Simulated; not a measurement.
# Cd_Se (+2) in a 72-atom cell of CdSe (P6_3mc)

Wanted: the geometry of Cd_Se at charge +2 in CdSe (P6_3mc), and the states that it brings. We take a cell of 72 host atoms with 1 Se taken out and 1 Cd put in.

Main program and level: unnamed code; plane-wave PAW DFT, r2SCAN; relaxation and single points of a defect supercell at fixed charge in a uniform background.

## Step 1: Starting point

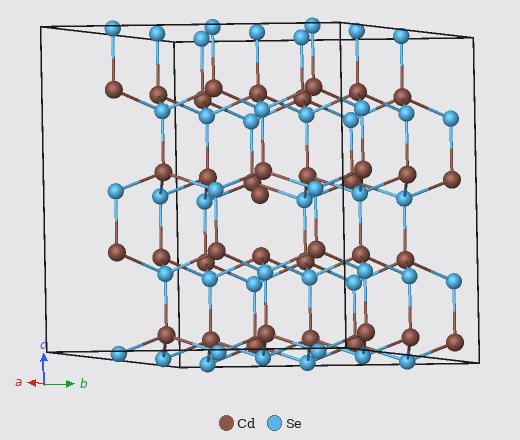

The starting structure, seen slightly off an axis (cadmium brown, selenium blue). Some periodic images of atoms are drawn too.

The cell holds 72 atoms: 37 Cd and 35 Se. Its edges and angles: a = 13.023 Å, b = 13.023 Å, c = 14.159 Å, α = 90.0°, β = 90.0°, γ = 120.0°. It derives from CdSe (space group P6_3mc). Nearest the centre at fractional (0.556, 0.444, 0.438): Cd36 at 0.00 Å, Cd29 at 2.66 Å, Cd61 at 2.66 Å, Cd37 at 2.66 Å, Cd34 at 2.66 Å, Se31 at 4.34 Å, Se63 at 4.34 Å, Se27 at 4.34 Å. The cell carries charge +2.

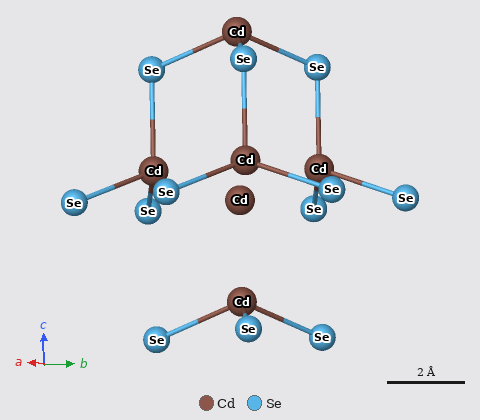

The atoms within 5 Å of the centre.

Coordinates:

```xyz
72
Lattice="13.0227 0.0000 0.0000 -6.5113 11.2780 0.0000 0.0000 0.0000 14.1593" Properties=species:S:1:pos:R:3 pbc="T T T"
Cd    0.0000    2.5062    0.0004
Cd    2.1704    1.2531    3.5402
Se    0.0000    2.5062    2.6615
Se    2.1704    1.2531    6.2014
Cd    0.0000    2.5062    7.0801
Cd    2.1704    1.2531   10.6199
Se    0.0000    2.5062    9.7412
Se    2.1704    1.2531   13.2810
Cd   -2.1704    6.2655    0.0004
Cd    0.0000    5.0124    3.5402
Se   -2.1704    6.2655    2.6615
Se    0.0000    5.0124    6.2014
Cd   -2.1704    6.2655    7.0801
Cd    0.0000    5.0124   10.6199
Se   -2.1704    6.2655    9.7412
Se    0.0000    5.0124   13.2810
Cd   -4.3409   10.0249    0.0004
Cd   -2.1704    8.7718    3.5402
Se   -4.3409   10.0249    2.6615
Se   -2.1704    8.7718    6.2014
Cd   -4.3409   10.0249    7.0801
Cd   -2.1704    8.7718   10.6199
Se   -4.3409   10.0249    9.7412
Se   -2.1704    8.7718   13.2810
Cd    4.3409    2.5062    0.0004
Cd    6.5113    1.2531    3.5402
Se    4.3409    2.5062    2.6615
Se    6.5113    1.2531    6.2014
Cd    4.3409    2.5062    7.0801
Cd    6.5113    1.2531   10.6199
Se    4.3409    2.5062    9.7412
Se    6.5113    1.2531   13.2810
Cd    2.1704    6.2655    0.0004
Cd    4.3409    5.0124    3.5402
Se    2.1704    6.2655    2.6615
Cd    4.3409    5.0124    6.2014
Cd    2.1704    6.2655    7.0801
Cd    4.3409    5.0124   10.6199
Se    2.1704    6.2655    9.7412
Se    4.3409    5.0124   13.2810
Cd    0.0000   10.0249    0.0004
Cd    2.1704    8.7718    3.5402
Se    0.0000   10.0249    2.6615
Se    2.1704    8.7718    6.2014
Cd    0.0000   10.0249    7.0801
Cd    2.1704    8.7718   10.6199
Se    0.0000   10.0249    9.7412
Se    2.1704    8.7718   13.2810
Cd    8.6818    2.5062    0.0004
Cd   10.8522    1.2531    3.5402
Se    8.6818    2.5062    2.6615
Se   10.8522    1.2531    6.2014
Cd    8.6818    2.5062    7.0801
Cd   10.8522    1.2531   10.6199
Se    8.6818    2.5062    9.7412
Se   10.8522    1.2531   13.2810
Cd    6.5113    6.2655    0.0004
Cd    8.6818    5.0124    3.5402
Se    6.5113    6.2655    2.6615
Se    8.6818    5.0124    6.2014
Cd    6.5113    6.2655    7.0801
Cd    8.6818    5.0124   10.6199
Se    6.5113    6.2655    9.7412
Se    8.6818    5.0124   13.2810
Cd    4.3409   10.0249    0.0004
Cd    6.5113    8.7718    3.5402
Se    4.3409   10.0249    2.6615
Se    6.5113    8.7718    6.2014
Cd    4.3409   10.0249    7.0801
Cd    6.5113    8.7718   10.6199
Se    4.3409   10.0249    9.7412
Se    6.5113    8.7718   13.2810
```

Screening for the image-charge correction: ε∞ = (8.02, 8.02, 8.09), ε0 = (11.43, 11.43, 12.09), computed on the host (DFPT, PBEsol, on the r2SCAN cell), and a cell off the functional's own equilibrium shifts the ionic part.

The cell's shortest repeat is 13.0 Å.

## Step 2: Geometry, r2SCAN

Random displacements of about 0.05 Å break the site symmetry at the start, so that the relaxation can reach a distorted minimum if there is one. Forces are taken at one point at (¼, ¼, ¼). The cell holds 2 electrons fewer than the neutral one, with a uniform background that keeps it neutral on the whole.

File qp2.relax/input.yaml:

```yaml
crystal:
  lattice:
    - [4.34089839, 0.0, 0.0]
    - [-2.17044919, 3.75932828, 0.0]
    - [0.0, 0.0, 7.07966347]
  atoms:
    - { symbol: Cd, position: [0.33333333, 0.66666667, 5.722e-05] }
    - { symbol: Cd, position: [0.66666667, 0.33333333, 0.50005722] }
    - { symbol: Se, position: [0.33333333, 0.66666667, 0.37594278] }
    - { symbol: Se, position: [0.66666667, 0.33333333, 0.87594278] }
  supercell: [3, 3, 2]
  defects: [{ substitution: { at: 35, symbol: Cd } }]
total_charge: 2
basis:
  ecutwfc: 500
  xc_grid: 2
hamiltonian:
  xc: r2scan
  pseudopotentials: { kind: paw, paw: { folder: soft_1 } }
kpoints:
  mp_grid: { grid: [1, 1, 1], shift: [0.25, 0.25, 0.25] }
scf:
  occupations: { method: fixed }
  max_iter: 100
output:
  forces: true
  charged_corrections:
    epsilon: [8.02, 8.02, 8.09]
    static_epsilon: [11.43, 11.43, 12.09]
relax:
  f_tol: 0.02
  max_steps: 80
  random_displacement: { amplitude: 0.05, seed: 308 }
checkpoint:
  write: "../qp2.relax.run"
  compress: false
  write_wavefunctions: true
  write_every: 100000
```

On the command line:

```sh
dft run input.yaml --threads 32 --pin off --max-ram 56524MiB --backend cuda --events-out ev --progress --plain --runs-dir out --max-vram 78GiB
```

The log of the run:

```text
Engine: dft, aarch64-unknown-linux-gnu
[...]
Pseudopotential: Cd, paw, valence charge 20, recommended cutoff 500 eV (meta_gga), soft_1/Cd.paw
Pseudopotential: Se, paw, valence charge 16, recommended cutoff 500 eV (meta_gga), soft_1/Se.paw
Functional definition: r2SCAN
[...]
Crystal: 72 atoms, lattice volume = 2079.577 Å³
Basis set: ecut = 500 eV, 52785 PW (Γ), exchange–correlation on 192×192×216 points (8 copies of the dense FFT grid, shifted against one another)
Bands: 779, of which v1, the nominal top of the filled ones, is band 649 counted from 1 (648 counted from 0)
[...]
k-points: 1
[...]
Functional: x = r2scan, c = r2scan; τ floored in thin density (d = 2e-4 eV/Å³)
[...]
SCF iter   2: F=—  HF=-497727.706288 eV  |F-HF|=—  |Δ(HF+E_count)|=    1.78e1  Δρ=2.03e-2  dr2=1.23e1  dr2_τ=7.33e-1  ethr=3.10e-3  ⟨swp⟩=3.0  Hψ=1164  notcnv=0  defer=127
[...]
SCF 1 converged in 9 iterations: F = -497726.093801 eV  dr2 = 4.56e-6
[...]
relax step   1: F+E_penalty+E_count = -497726.09380059 eV  Δ(F+E_penalty+E_count) = +0.000e0 eV  max|allowed force component| = 1.722e0 eV/Å  Δτ_max = 0.0000 Å  (9 SCF iters, dr2 threshold 1.00e-5 eV, [...]
[...]
SCF iter   2: F=—  HF=-497727.601199 eV  |F-HF|=—  |Δ(HF+E_count)|=    4.57e0  Δρ=2.82e-3  dr2=7.90e-2  dr2_τ=2.11e-2  ethr=1.39e-4  ⟨swp⟩=5.0  Hψ=1597  notcnv=0  defer=128
[...]
SCF iter   6: F=-497727.641088 eV  HF=-497727.641086 eV  |F-HF|=1.41e-6  |Δ(HF+E_count)|=   2.32e-5  Δρ=4.18e-5  dr2=4.63e-5  dr2_τ=6.97e-7  ethr=7.70e-9  ⟨swp⟩=2.0  Hψ=2628  notcnv=0
[...]
relax step   5: F+E_penalty+E_count = -497728.17948521 eV  Δ(F+E_penalty+E_count) = -2.521e-3 eV  max|allowed force component| = 1.928e-2 eV/Å  Δτ_max = 0.0539 Å  (8 SCF iters, accepted)
[...]
SCF 6 converged in 2 iterations: F = -497728.179485 eV  dr2 = 1.53e-8
[...]
SCF converged after 2 iterations
[...]
```

It took 12 s on 1 × NVIDIA GB200 with 32 threads of Arm Neoverse V2, shared host; peak memory 3.8 GiB; 28 s of CPU time.

Relaxation path:

| step | energy less that of the first step (eV) | largest force component (eV/Å) |
| --- | --- | --- |
| 1 | 0.0000 | 1.7225 |
| 2 | -1.5473 | 0.6957 |
| 3 | -1.9806 | 0.2678 |
| 4 | -2.0832 | 0.0307 |
| 5 | -2.0857 | 0.0193 |

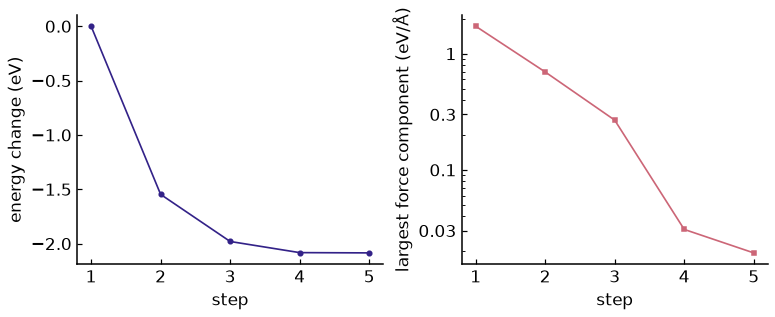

Energy and largest force along the relaxation.

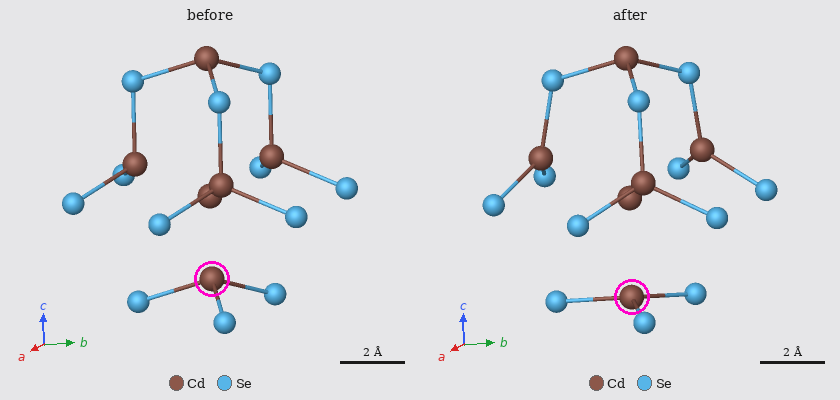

Before and after: the atoms that start within 5 Å of the centre. Cd34, which moves most, is ringed if it is among them.

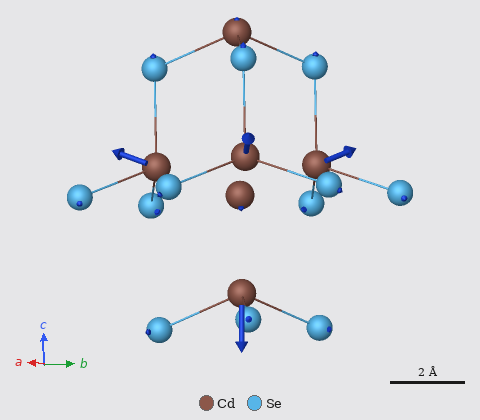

Displacements in the relaxation from the typed sites near the centre, exaggerated, the mean shift taken out; the longest in the cell stands for 0.59 Å.

The atoms that moved most (Å, from the sites as typed, ahead of the random displacement, the mean shift of all atoms taken out):

| atom | dx | dy | dz | length |
| --- | --- | --- | --- | --- |
| Cd34 | 0.010 | -0.009 | -0.592 | 0.592 |
| Cd61 | 0.416 | 0.251 | 0.185 | 0.520 |
| Cd29 | -0.012 | -0.481 | 0.181 | 0.514 |
| Cd37 | -0.394 | 0.229 | 0.166 | 0.485 |
| Cd69 | -0.005 | 0.042 | 0.072 | 0.083 |
| Cd5 | -0.041 | -0.017 | 0.070 | 0.083 |
| Cd53 | 0.022 | -0.013 | 0.073 | 0.078 |
| Cd58 | 0.042 | -0.027 | -0.054 | 0.074 |

The largest force component ends at 0.0193 eV/Å, within the tolerance of 0.02 eV/Å. The energy fell by 2.09 eV, counted from the randomly displaced start.

Neighbours of Cd36 at the end:

| atom | distance (Å) |
| --- | --- |
| Cd37 | 3.147 |
| Cd29 | 3.185 |
| Cd34 | 3.195 |
| Cd61 | 3.213 |
| Se35 | 4.313 |
| Se27 | 4.331 |
| Se59 | 4.338 |
| Se12 | 4.339 |
| Se4 | 4.348 |
| Se28 | 4.350 |
| Se44 | 4.352 |
| Se60 | 4.363 |
| Se68 | 4.375 |

## Step 3: Levels and charges at this geometry

Defect states can disperse in a cell of this size, so the energy is taken again at a 2×2×2 shifted mesh, on the relaxed structure. This run also reports how far each state near the gap is spread.

The sampling is now a 2×2×2 shifted mesh.

File qp2.point/input.yaml:

```yaml
crystal:
  checkpoint: "../qp2.relax.run"
  host: checkpoint
total_charge: 2
basis:
  ecutwfc: 500
  xc_grid: 2
hamiltonian:
  xc: r2scan
  pseudopotentials: { kind: paw, paw: { folder: soft_1 } }
kpoints:
  mp_grid: { grid: [2, 2, 2], shift: [0.5, 0.5, 0.5] }
scf:
  occupations: { method: fermi_dirac, width: 0.01 }
  max_iter: 100
output:
  forces: true
  eigenvalues: true
  charged_corrections:
    epsilon: [8.02, 8.02, 8.09]
    static_epsilon: [11.43, 11.43, 12.09]
    defect_position: [0.555556, 0.444444, 0.437971]
  eigenstates: { localisation: true }
  populations: true
  band_densities: [{ bands: [v1, v1] }, { bands: [c1, c1] }]
  write_density: true
  write_potential: true
  volumetric_format: npy
checkpoint:
  read: "../qp2.relax.run"
  write: "../qp2.point.run"
  compress: false
  write_wavefunctions: false
  write_every: 100000
```

The log of the run:

```text
crystal.checkpoint: the structure is that of <dir>, a `relax` run, at its step 5: its result, under r2scan at a charge of 2 e; 72 atoms read, 0 with a starting moment; crystal.structure_sha256 for thi [...]
[...]
Crystal: 72 atoms, lattice volume = 2079.577 Å³
Basis set: ecut = 500 eV, 52785 PW (Γ), exchange–correlation on 192×192×216 points (8 copies of the dense FFT grid, shifted against one another)
Bands: 779, of which v1, the nominal top of the filled ones, is band 649 counted from 1 (648 counted from 0)
[...]
SCF iter   2: F=—  HF=-497727.327084 eV  |F-HF|=—  |Δ(HF+E_count)|=   8.77e-3  Δρ=4.26e-4  dr2=4.27e-3  dr2_τ=6.29e-5  ethr=1.34e-6  ⟨swp⟩=2.0  Hψ=3892  notcnv=0
[...]
SCF iter   6: F=—  HF=-497727.342040 eV  |F-HF|=—  |Δ(HF+E_count)|=   2.40e-6  Δρ=3.20e-6  dr2=3.67e-7  dr2_τ=1.20e-8  ethr=3.34e-10  ⟨swp⟩=2.0  Hψ=5564  notcnv=0
SCF iter   7: F=-497727.342040 eV  HF=-497727.342040 eV  |F-HF|=2.03e-8  |Δ(HF+E_count)|=   1.26e-8  Δρ=1.29e-6  dr2=4.49e-8  dr2_τ=1.37e-9  ethr=7.70e-12  ⟨swp⟩=10.0  Hψ=27711  notcnv=0
SCF 1 converged in 7 iterations: F = -497727.342040 eV  dr2 = 4.49e-8
[...]
SCF converged after 7 iterations
[...]
--- Löwdin populations: 72 sites ---
[...]
spilling = 0.004843 (of n_electrons = 1298.000000)
--- Band densities, each state counted as filled ---
[...]
```

Run time: 11 s. Hardware: 1 × NVIDIA GB200 with 32 threads; peak memory 6 GiB.

In the SCF lines HF is the Harris–Foulkes energy and dr2 the Hartree energy of the density residual, in eV; the loop may stop once dr2 is under the threshold and the program's other checks hold. Hψ counts applications of the Hamiltonian.

Under r2SCAN at a 2×2×2 shifted mesh the largest force component on this structure is 0.04 eV/Å.

States next to the filling edge at the first k-point, on the run's own zero (eigenstates.tsv). The participation number counts the atoms that a state is spread over, of 72; bands count from 0.

| spin | band | energy (eV) | occupation | participation | largest share on | share |
| --- | --- | --- | --- | --- | --- | --- |
| both | 643 | 6.206 | 2.00 | 40.8 | Se71 | 0.06 |
| both | 644 | 6.268 | 2.00 | 41.4 | Se16 | 0.05 |
| both | 645 | 6.283 | 2.00 | 40.6 | Se64 | 0.06 |
| both | 646 | 6.307 | 2.00 | 39.8 | Se11 | 0.04 |
| both | 647 | 6.435 | 2.00 | 44.5 | Se56 | 0.04 |
| both | 648 | 6.495 | 2.00 | 39.3 | Se24 | 0.05 |
| both | 649 | 8.571 | 0.00 | 11.8 | Cd36 | 0.22 |
| both | 650 | 8.795 | 0.00 | 10.3 | Cd36 | 0.25 |
| both | 651 | 8.823 | 0.00 | 9.6 | Cd36 | 0.27 |
| both | 652 | 9.200 | 0.00 | 44.9 | Cd36 | 0.08 |
| both | 653 | 9.650 | 0.00 | 50.1 | Cd38 | 0.06 |

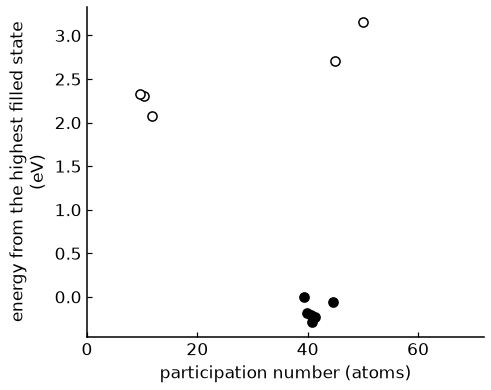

States next to the filling edge at the first k-point: energy against spread. Filled marks are occupied, open marks empty.

Under r2SCAN at the first k-point of a 2×2×2 shifted mesh, the highest filled state is spread over 39 of 72 atoms, and the lowest empty one, 2.08 eV above it, is spread over 12 of 72 atoms.

From the caveats of place-levels on the r2SCAN run of this state at a 2×2×2 shifted mesh, each cut to its opening words:

- charge +2: it parts from the run at its places by a charge that spreads by about 3.1 Å along one vector (2 Å or more is wide), by its potential at epsilon [8.02, 8.02, [...]
- charge +2: its displacements don't fall off away from the defect: farther atoms stand 0.024 Å off the host's places

## Step 4: What came out

```yaml
charge: +2
total_moment: none, the run has no spin polarisation
energy_gained_in_the_first_finished_relaxation_of_this_state_as_set_up: 2.09 eV, from the randomly displaced start
largest_displacement_from_the_ideal_sites: 0.59 Å
neighbours_of_cd36: Cd 3.15, Cd 3.18, Cd 3.20, Cd 3.21, Se 4.31, Se 4.33, Se 4.34, Se 4.34, Se 4.35, Se 4.35, Se 4.35, Se 4.36, Se 4.37 Å
move_of_cd36_off_its_site: 0.06 Å
highest_filled_state_at_the_first_k_point: spread over 39 of 72 atoms
lowest_empty_state_at_the_first_k_point: 2.08 eV above it, spread over 12 of 72 atoms
```

What this shows: At charge +2 the cell relaxes by 2.09 eV from its start (a figure that depends in part on that start) in its first finished relaxation; after the last one (r2SCAN) atoms stand up to 0.59 Å from the ideal sites; at the first k-point the highest filled state is spread over 39 of 72 atoms and the lowest empty one lies 2.08 eV above it. place-levels (r2SCAN) holds charge +2 at 0 μB, and puts (+2/+1) at 1.24 eV (no change of the lowest state) above the valence top, with a gap of 1.10 eV. The energy fell by 2.086 eV from the randomly displaced start; against the sites as typed, Cd34 ends farthest off, by 0.59 Å, once the mean shift is taken out. Against a neutral run at the same places, place-levels reads the difference in charge as wide (3.06 Å where it is widest against the cell, wide from 1.95 Å); the carrier so read can be that of either run. What this leaves open: r2SCAN makes the gap too small and tends to spread out bound carriers; spin–orbit coupling, which can matter with heavy atoms, is left out.

[Logs are printed without paths, hosts, clocks, repeated set-up lines and the standing remarks that a program may print on its own settings, such as how far it seeks lower states.]

[Hosts, paths, dates, database ids (printed as entryN), source tags and the programs' standing remarks are cut or masked in the printed files.]

[A defect's name tells the site on which it was built; relaxed atoms can leave that site.]

[For some hosts the program warned that the k-mesh of the response run may be too coarse for force constants and the static dielectric constant; such warnings are not shown here.]
